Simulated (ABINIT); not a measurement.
**Ca2Ge (Fm-3m): G0W0 in ABINIT against the plane-wave cutoff**

Wanted: the cheapest plane-wave cutoff that holds the gap of Ca2Ge (Fm-3m).

Program: ABINIT 10.8.3. Level of theory: LDA and many-body steps on it, plane waves. Results are calculated unless marked as measured.

### 1. Set-up

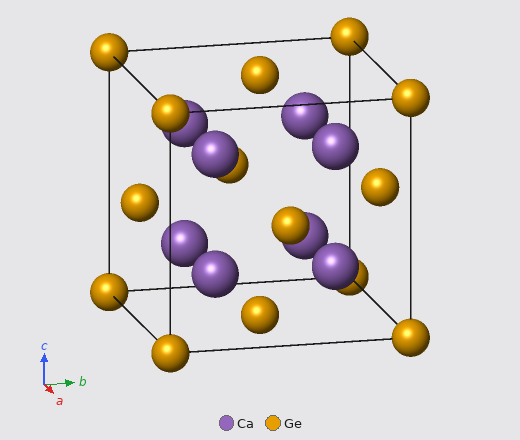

The cell as given, slightly off an axis (calcium purple, germanium orange). This picture shows the conventional cell, with its axes. Some periodic images of atoms are drawn too.

The cell and positions are those that the Materials Project relaxed with its own functionals (PBE, PBE+U or r2SCAN), kept fixed.

### 2. Empty states on the mesh, 2×2×2 mesh, 183 bands

This step: ABINIT 10.8.3; DFT, LDA, plane waves, norm-conserving pseudopotentials.

The sums over transitions need many empty states on a uniform mesh; this step solves for them.

run.abi

```
acell 3*1.0 Angstrom
rprim 
  -0.000000000000 3.593705330000 3.593705330000
  3.593705330000 -0.000000000000 3.593705330000
  3.593705330000 3.593705330000 -0.000000000000
ntypat 2
znucl 20 32
natom 3
typat 1 1 2
xred 
  0.750000000000 0.750000000000 0.750000000000
  0.250000000000 0.250000000000 0.250000000000
  0.000000000000 0.000000000000 0.000000000000
pp_dirpath "pseudos"
pseudos "Ca.upf, Ge.upf"
ecut 35
ngkpt 2 2 2
nshiftk 1
shiftk 0 0 0
kptopt 1
chksymbreak 0
iscf -2
irdden 1
istwfk *1
nband 183
nbdbuf 16
tolwfr 1e-09
nstep 60
prtvol 0
indata_prefix "in"
outdata_prefix "out"
tmpdata_prefix "tmp"
```

Launch:

```bash
$ OMP_NUM_THREADS=1 mpirun -n 4 abinit run.abi > log
```

Numbers of over 12 decimals in the logs are rounded to 6 here.

What it wrote:

```text
.Version 10.8.3 of ABINIT. v10.8.2 released Aug 2026.

 Symmetries : space group Fm -3 m (#225); Bravais cF (face-center cubic)
[... echo of the input left out ...]
== DATASET  1 ==================================================================
-   mpi_nproc: 4, omp_nthreads: 1 (-1 if OMP is not activated)
-    --> not optimal distribution: autoparal keyword recommended in input file <--

--- !DatasetInfo
iteration_state: {dtset: 1, }
dimensions: {natom: 3, nkpt: 3, mband: 183, nsppol: 1, nspinor: 1, nspden: 1, mpw: 6230, }
cutoff_energies: {ecut:  35.0, pawecutdg:  -1.0, }
[...]
2.63291    2.67587    2.67587    2.67587    2.68638    2.68638    2.68638    2.70875
   2.70875    2.70875    2.75959    2.75959    2.76132    2.76132    2.76132    2.79664
   2.79664    2.79664    2.89168    2.89175    2.89226    2.93366    2.93462
 prteigrs : prtvol=0 or 1, do not print more k-points.

== END DATASET(S) ==============================================================
================================================================================

 -outvars: echo values of variables after computation  --------
            nband         183
             nkpt           3
          spgroup         225
 [... the other variables as echoed above ...]

 Calculation completed.
```

Elapsed: 60 s, on 4 MPI ranks of Arm Neoverse V1, shared host; peak memory 0.38 GiB; 4 min of CPU time.

This step gave:

```
gap                                                           : 0.5483 eV
k of the valence top                                          : 0.5, 0.5, 0
k of the conduction bottom                                    : 0.5, 0.5, 0
least direct gap                                              : 0.5483 eV
k points computed                                             : 3
lowest point of the top converged band, above the valence top : 69.6606 eV
```

On this mesh the gap is 0.548 eV.

The density comes from a self-consistent run that is not shown.

### 3. Empty states on the mesh, 2×2×2 mesh, 59 bands

run.abi, as its differences from that of step 2:

```diff
@@ -15,3 +15,3 @@
 pseudos "Ca.upf, Ge.upf"
-ecut 35
+ecut 21
 ngkpt 2 2 2
@@ -24,4 +24,4 @@
 istwfk *1
-nband 183
-nbdbuf 16
+nband 59
+nbdbuf 4
 tolwfr 1e-09
```

What it wrote:

```text
.Version 10.8.3 of ABINIT. v10.8.2 released Aug 2026.

 Symmetries : space group Fm -3 m (#225); Bravais cF (face-center cubic)
[... echo of the input left out ...]
== DATASET  1 ==================================================================
-   mpi_nproc: 4, omp_nthreads: 1 (-1 if OMP is not activated)
-    --> not optimal distribution: autoparal keyword recommended in input file <--

--- !DatasetInfo
iteration_state: {dtset: 1, }
dimensions: {natom: 3, nkpt: 3, mband: 59, nsppol: 1, nspinor: 1, nspden: 1, mpw: 2891, }
cutoff_energies: {ecut:  21.0, pawecutdg:  -1.0, }
[...]
0.74410    0.81460    0.81460    0.81460    0.88042    0.88042    0.88042    0.89441
   0.89441    1.02723    1.02723    1.02723    1.04985    1.04985    1.04985    1.06179
   1.06852    1.06853    1.06861
 prteigrs : prtvol=0 or 1, do not print more k-points.

== END DATASET(S) ==============================================================
================================================================================

 -outvars: echo values of variables after computation  --------
            nband          59
             nkpt           3
          spgroup         225
 [... the other variables as echoed above ...]

 Calculation completed.
```

Wall time 9 s (4 MPI ranks); peak memory 0.25 GiB.

Numbers from this step:

```
gap                                                           : 0.5837 eV
k of the valence top                                          : 0.5, 0.5, 0
k of the conduction bottom                                    : 0.5, 0.5, 0
least direct gap                                              : 0.5837 eV
k points computed                                             : 3
lowest point of the top converged band, above the valence top : 23.20 eV
```

On this mesh the gap is 0.584 eV.

### 4. Empty states on the mesh, 2×2×2 mesh, 59 bands

run.abi, as its differences from that of step 3:

```diff
@@ -15,3 +15,3 @@
 pseudos "Ca.upf, Ge.upf"
-ecut 21
+ecut 28
 ngkpt 2 2 2
```

What it wrote:

```text
.Version 10.8.3 of ABINIT. v10.8.2 released Aug 2026.

 Symmetries : space group Fm -3 m (#225); Bravais cF (face-center cubic)
[... echo of the input left out ...]
== DATASET  1 ==================================================================
-   mpi_nproc: 4, omp_nthreads: 1 (-1 if OMP is not activated)
-    --> not optimal distribution: autoparal keyword recommended in input file <--

--- !DatasetInfo
iteration_state: {dtset: 1, }
dimensions: {natom: 3, nkpt: 3, mband: 59, nsppol: 1, nspinor: 1, nspden: 1, mpw: 4477, }
cutoff_energies: {ecut:  28.0, pawecutdg:  -1.0, }
[...]
0.74234    0.81689    0.81689    0.81689    0.85941    0.85941    0.85941    0.88531
   0.88531    1.02549    1.02549    1.02549    1.04833    1.04833    1.04833    1.06705
   1.06804    1.06805    1.06806
 prteigrs : prtvol=0 or 1, do not print more k-points.

== END DATASET(S) ==============================================================
================================================================================

 -outvars: echo values of variables after computation  --------
            nband          59
             nkpt           3
          spgroup         225
 [... the other variables as echoed above ...]

 Calculation completed.
```

It took 13 s on 4 MPI ranks; peak memory 0.28 GiB; 52 s of CPU time.

Numbers from this step:

* gap: 0.5505 eV
* k of the valence top: 0.5, 0.5, 0
* k of the conduction bottom: 0.5, 0.5, 0
* least direct gap: 0.5505 eV
* k points computed: 3
* lowest point of the top converged band, above the valence top: 23.18 eV

On this mesh the gap is 0.550 eV.

### 5. Empty states on the mesh, 2×2×2 mesh, 59 bands

run.abi, as its differences from that of step 4:

```diff
@@ -15,3 +15,3 @@
 pseudos "Ca.upf, Ge.upf"
-ecut 28
+ecut 44
 ngkpt 2 2 2
```

What it wrote:

```text
.Version 10.8.3 of ABINIT. v10.8.2 released Aug 2026.

 Symmetries : space group Fm -3 m (#225); Bravais cF (face-center cubic)
[... echo of the input left out ...]
== DATASET  1 ==================================================================
-   mpi_nproc: 4, omp_nthreads: 1 (-1 if OMP is not activated)
-    --> not optimal distribution: autoparal keyword recommended in input file <--

--- !DatasetInfo
iteration_state: {dtset: 1, }
dimensions: {natom: 3, nkpt: 3, mband: 59, nsppol: 1, nspinor: 1, nspden: 1, mpw: 8801, }
cutoff_energies: {ecut:  44.0, pawecutdg:  -1.0, }
[...]
0.74219    0.81696    0.81696    0.81696    0.85662    0.85662    0.85662    0.88438
   0.88438    1.02531    1.02531    1.02531    1.04820    1.04820    1.04820    1.06733
   1.06795    1.06796    1.06889
 prteigrs : prtvol=0 or 1, do not print more k-points.

== END DATASET(S) ==============================================================
================================================================================

 -outvars: echo values of variables after computation  --------
            nband          59
             nkpt           3
          spgroup         225
 [... the other variables as echoed above ...]

 Calculation completed.
```

The job ended after 26 s (4 MPI ranks; peak memory 0.34 GiB; 1.7 min of CPU time).

This step gave:

* gap: 0.5480 eV
* k of the valence top: 0.5, 0.5, 0
* k of the conduction bottom: 0.5, 0.5, 0
* least direct gap: 0.5480 eV
* k points computed: 3
* lowest point of the top converged band, above the valence top: 23.17 eV

On this mesh the gap is 0.548 eV.

### 6. Screening, 2×2×2 mesh, 55 bands, screening to 106.1 eV

The RPA dielectric matrix is built and inverted for each q.

This step: RPA screening on LDA, plane waves, norm-conserving pseudopotentials.

run.abi, as its differences from that of step 5:

```diff
@@ -15,3 +15,3 @@
 pseudos "Ca.upf, Ge.upf"
-ecut 44
+ecut 21
 ngkpt 2 2 2
@@ -21,10 +21,11 @@
 chksymbreak 0
-iscf -2
-irdden 1
 istwfk *1
-nband 59
-nbdbuf 4
-tolwfr 1e-09
-nstep 60
-prtvol 0
+occopt 1
+irdwfk 1
+optdriver 3
+nband 55
+ecuteps 3.9
+inclvkb 2
+awtr 1
+symchi 1
 indata_prefix "in"
```

What it wrote:

```text
.Version 10.8.3 of ABINIT. v10.8.2 released Aug 2026.

 Symmetries : space group Fm -3 m (#225); Bravais cF (face-center cubic)
[... echo of the input left out ...]
== DATASET  1 ==================================================================
-   mpi_nproc: 4, omp_nthreads: 1 (-1 if OMP is not activated)

--- !DatasetInfo
iteration_state: {dtset: 1, }
dimensions: {natom: 3, nkpt: 3, mband: 55, nsppol: 1, nspinor: 1, nspden: 1, mpw: 2891, }
cutoff_energies: {ecut:  21.0, pawecutdg:  -1.0, }
electrons: {nelect:   3.40000000E+01, charge:   0.00000000E+00, occopt:   1.00000000E+00, tsmear:   1.00000000E-02, }

 SCREENING: Calculation of the susceptibility and dielectric matrices

 Based on a program developped by R.W. Godby, V. Olevano, G. Onida, and L. Reining.
 Incorporated in ABINIT by V. Olevano, G.-M. Rignanese, and M. Torrent.
.Using double precision arithmetic ; gwpc =  8

[... cell and pseudopotentials left out ...]
--------------------------------------------------------------------------------

 ==== K-mesh for the wavefunctions ====
 Number of points in the irreducible wedge :     3
[... list of points left out ...]
 Together with 48 symmetry operations and time-reversal symmetry
 yields     8 points in the full Brillouin Zone.

 ==== Q-mesh for the screening function ====
 Number of points in the irreducible wedge :     3
[... list of points left out ...]
 Together with 48 symmetry operations and time-reversal symmetry
 yields     8 points in the full Brillouin Zone.

 setmesh: FFT mesh size selected  =    30x   30x   30
          total number of points  =        27000

 vcoul_init : cutoff-mode = AUXILIARY_FUNCTION
 q-points for optical limit:   1
     1)      0.000010    0.000020    0.000030

- screening: taking advantage of time-reversal symmetry
- Maximum band index for partially occupied states nbvw = 17
- Remaining bands to be divided among processors   nbcw = 38
- Number of bands treated by each node ~9

 Number of electrons calculated from density =   34.0000; Expected =   34.0000
 average of density, n =  0.054278
 r_s =    1.6384
 omega_plasma =   22.4734 [eV]

 calculating chi0 at frequencies [eV] :
  1    0.000000E+00    0.000000E+00
  2    0.000000E+00    2.247336E+01

--------------------------------------------------------------------------------
  q-point number  1        q = ( 0.000000, 0.000000, 0.000000) [r.l.u.]
--------------------------------------------------------------------------------
[... chi0 elements left out ...]
 For q-point:  0.000010 0.000020 0.000030
  dielectric constant =  57.7373
  dielectric constant without local fields =  76.2147

  Average fulfillment of the sum rule on Im[epsilon] for q-point    1 :     38.80  [%]
[... wings left out ...]
  q-point number  2        q = ( 0.500000, 0.000000, 0.000000) [r.l.u.]
--------------------------------------------------------------------------------
[... chi0 elements left out ...]
  Average fulfillment of the sum rule on Im[epsilon] for q-point    2 :     46.12  [%]

 [... 1 further q-points ...]
```

Run time: 4.3 s. Hardware: 4 MPI ranks; peak memory 0.43 GiB; 17 s of CPU time.

This step gave:

| Item | Value |
| --- | --- |
| ε∞ with local fields, on this mesh, along the program's q direction | 57.74 |
| the same without local fields | 76.21 |
| plasma frequency | 22.47 eV |
| plane waves in the screening matrix | 259 |

Local fields lower ε∞ by 24 %. On a Γ-centred mesh this coarse the value itself is usually too large, while a short band sum pulls it down.

### 7. 21 Ha

This step: G0W0 on LDA, plane waves, norm-conserving pseudopotentials.

run.abi, as its differences from that of step 6:

```diff
@@ -24,8 +24,17 @@
 irdwfk 1
-optdriver 3
+optdriver 4
 nband 55
+gwcalctyp 0
+ecutsigx 21
+symsigma 1
+nkptgw 2
+kptgw 
+  0.5000000000 0.5000000000 0.0000000000
+  0.0000000000 0.0000000000 0.0000000000
+bdgw 
+  16 19
+  15 20
 ecuteps 3.9
-inclvkb 2
-awtr 1
-symchi 1
+irdscr 1
+ppmodel 1
 indata_prefix "in"
```

What it wrote:

```text
.Version 10.8.3 of ABINIT. v10.8.2 released Aug 2026.

 Symmetries : space group Fm -3 m (#225); Bravais cF (face-center cubic)
[... echo of the input left out ...]
== DATASET  1 ==================================================================
-   mpi_nproc: 4, omp_nthreads: 1 (-1 if OMP is not activated)

--- !DatasetInfo
iteration_state: {dtset: 1, }
dimensions: {natom: 3, nkpt: 3, mband: 55, nsppol: 1, nspinor: 1, nspden: 1, mpw: 2891, }
cutoff_energies: {ecut:  21.0, pawecutdg:  -1.0, }
electrons: {nelect:   3.40000000E+01, charge:   0.00000000E+00, occopt:   1.00000000E+00, tsmear:   1.00000000E-02, }

 SIGMA: Calculation of the GW corrections

 Based on a program developped by R.W. Godby, V. Olevano, G. Onida, and L. Reining.
 Incorporated in ABINIT by V. Olevano, G.-M. Rignanese, and M. Torrent.
.Using double precision arithmetic ; gwpc =  8

[... cell and pseudopotentials left out ...]
--------------------------------------------------------------------------------

 ==== K-mesh for the wavefunctions ====
 Number of points in the irreducible wedge :     3
[... list of points left out ...]
 Together with 48 symmetry operations and time-reversal symmetry
 yields     8 points in the full Brillouin Zone.

 ==== Q-mesh for screening function ====
 Number of points in the irreducible wedge :     3
[... list of points left out ...]
 Together with 48 symmetry operations and time-reversal symmetry
 yields     8 points in the full Brillouin Zone.

 vcoul_init : cutoff-mode = AUXILIARY_FUNCTION
 q-points for optical limit:   1
     1)      0.000010    0.000020    0.000030
 setmesh: FFT mesh size selected  =    40x   40x   40
          total number of points  =        64000

 Number of electrons calculated from density =   34.0000; Expected =   34.0000
 average of density, n =  0.054278
 r_s =    1.6384
 omega_plasma =   22.4734 [eV]

 === KS Band Gaps ===
  >>>> For spin  1
   Minimum direct gap =   0.5837 [eV], located at k-point      :   0.5000  0.5000  0.0000
   Fundamental gap    =   0.5837 [eV], Top of valence bands at :   0.5000  0.5000  0.0000
                                       Bottom of conduction at :   0.5000  0.5000  0.0000
 SIGMA fundamental parameters:
 PLASMON POLE MODEL  1
 number of plane-waves for SigmaX                 2891
 number of plane-waves for SigmaC and W            259
 number of plane-waves for wavefunctions          2891
 number of bands                                    55
 number of independent spin polarizations            1
 number of spinorial components                      1
 number of k-points in IBZ                           3
 number of q-points in IBZ                           3
 number of symmetry operations                      48
 number of k-points in BZ                            8
 number of q-points in BZ                            8
 number of frequencies for dSigma/dE                 9
 frequency step for dSigma/dE [eV]                0.25
 number of omega for Sigma on real axis              0
 max omega for Sigma on real axis  [eV]           0.00
 zcut for avoiding poles [eV]                     0.10

 EPSILON^-1 parameters (SCR file):
 dimension of the eps^-1 matrix on file            259
 dimension of the eps^-1 matrix used               259
 number of plane-waves for wavefunctions          2891
 number of bands                                    55
 number of q-points in IBZ                           3
 number of frequencies                               2
 number of real frequencies                          1
 number of imag frequencies                          1

 matrix elements of self-energy operator (all in [eV])

 Perturbative Calculation

--- !SelfEnergy_ee
iteration_state: {dtset: 1, }
kpoint     : [   0.500,    0.500,    0.000, ]
spin       : 1
KS_gap     :    0.584
QP_gap     :    1.195
Delta_QP_KS:    0.611
data: !SigmaeeData |
     Band     E0 <VxcDFT>   SigX SigC(E0)      Z dSigC/dE  Sig(E)    E-E0       E
       16   3.454 -10.783 -12.502   1.813   0.774  -0.292 -10.710   0.073   3.526
       17   3.454 -10.783 -12.502   1.813   0.774  -0.292 -10.710   0.073   3.526
       18   4.037  -8.110  -3.835  -3.406   0.786  -0.272  -7.426   0.684   4.721
       19   5.168 -10.679  -5.166  -3.847   0.777  -0.288  -9.385   1.294   6.462

--- !SelfEnergy_ee
iteration_state: {dtset: 1, }
kpoint     : [   0.000,    0.000,    0.000, ]
spin       : 1
KS_gap     :    1.466
QP_gap     :    1.766
Delta_QP_KS:    0.300
data: !SigmaeeData |
     Band     E0 <VxcDFT>   SigX SigC(E0)      Z dSigC/dE  Sig(E)    E-E0       E
       15   3.067 -11.001 -12.103   1.571   0.772  -0.296 -10.639   0.362   3.429
       16   3.067 -11.001 -12.103   1.571   0.772  -0.296 -10.639   0.362   3.429
       17   3.067 -11.001 -12.103   1.571   0.772  -0.296 -10.639   0.362   3.429
       18   4.533  -9.187  -4.985  -3.358   0.786  -0.273  -8.524   0.662   5.195
       19   5.328 -11.757  -5.690  -4.004   0.772  -0.296 -10.165   1.592   6.920
       20   5.328 -11.757  -5.690  -4.004   0.772  -0.296 -10.165   1.592   6.920

== END DATASET(S) ==============================================================
================================================================================

 -outvars: echo values of variables after computation  --------
           etotal      0.0000000000E+00
            nband          55
             nkpt           3
          spgroup         225
 [... the other variables as echoed above ...]

 Calculation completed.
```

It took 4.4 s on 4 MPI ranks; peak memory 0.48 GiB.

This step gave:

| Quantity | Value |
| --- | --- |
| G0W0 gap on the points computed | 1.195 eV |
| starting gap on the mesh | 0.5837 eV |
| k of the valence top | 0.5, 0.5, 0 |
| k of the conduction bottom | 0.5, 0.5, 0 |
| Z at the valence top | 0.774 |
| Z at the conduction bottom | 0.786 |
| least direct G0W0 gap on the computed points | 1.195 eV |

(Part 1 of 2 ends here.)

[Paths, hosts, dates, memory and timing lines, banners, echoed tables and standing remarks are left out of the program output.]

[Logs are printed without paths, hosts, clocks, repeated set-up lines and the standing remarks that a program may print on its own settings, such as how far it seeks lower states.]

[Runs of the session that timed out or met a known fault of the program may be left out.]

[Hosts, paths, dates, database ids (printed as entryN), source tags and the programs' standing remarks are cut or masked in the printed files.]

[G0W0 gaps are taken among the corrected bands and points alone; a level outside them can change the order at an edge.]

[Where the unnamed code stands beside ABINIT at settings called matched, ABINIT's density can come from a denser mesh and the files from another edition; pairs whose starting gaps differed by over 0.03 eV were left out, so agreement reads better than it is.]
